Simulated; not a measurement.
# How the lattice of AlP takes up heat

AlP in the cubic space group F4̄3m; a = 5.508 Å. The phonons behind the curve were computed with PBE from force constants that density-functional perturbation theory gave on 4 × 4 × 4 wavevectors, at the computed lattice constants.

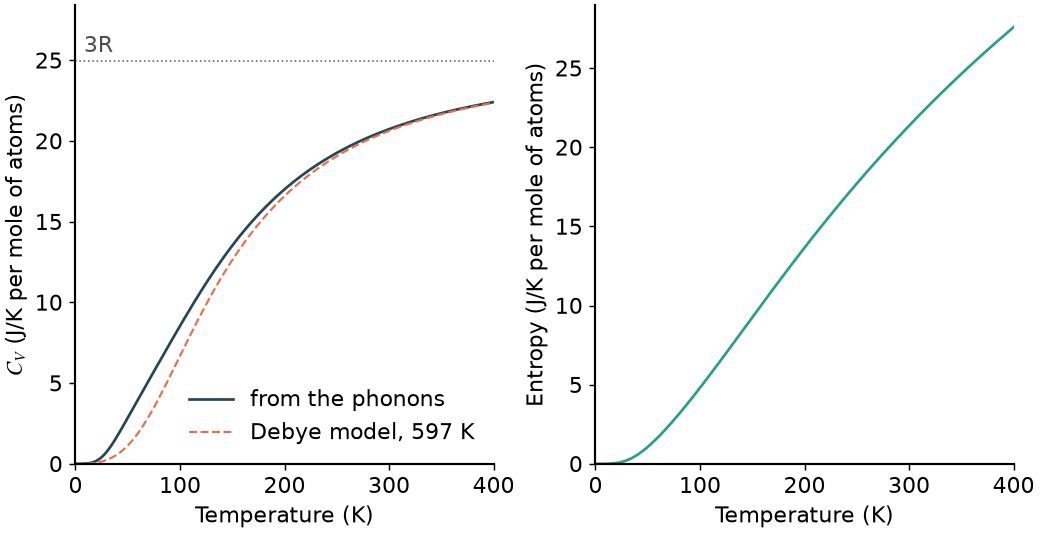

At 300 K the heat capacity is 20.7 J/K per mole of atoms, 83 % of the classical 3R = 24.9. It passes half of the classical value at 138 K. The highest phonon frequency is 482 cm⁻¹, which corresponds to 694 K: far below that temperature the stiffest modes are hardly excited. The dashed line is a Debye model with 597 K, taken from the second moment of the spectrum. It departs most near 72 K, where it is 2.2 J/K lower than the sum over the computed modes. The vibrational entropy at 300 K is 21.3 J/K per mole of atoms. All of this is harmonic, at constant volume.

The run (DFPT phonons, PBE, AlP, 2 atoms, k-mesh 8×8×8, cutoff 420 eV, q-mesh 4×4×4) took 2.3 min on 2 threads of Intel Xeon Platinum 8375C at 2.90GHz (Ice Lake), shared host.
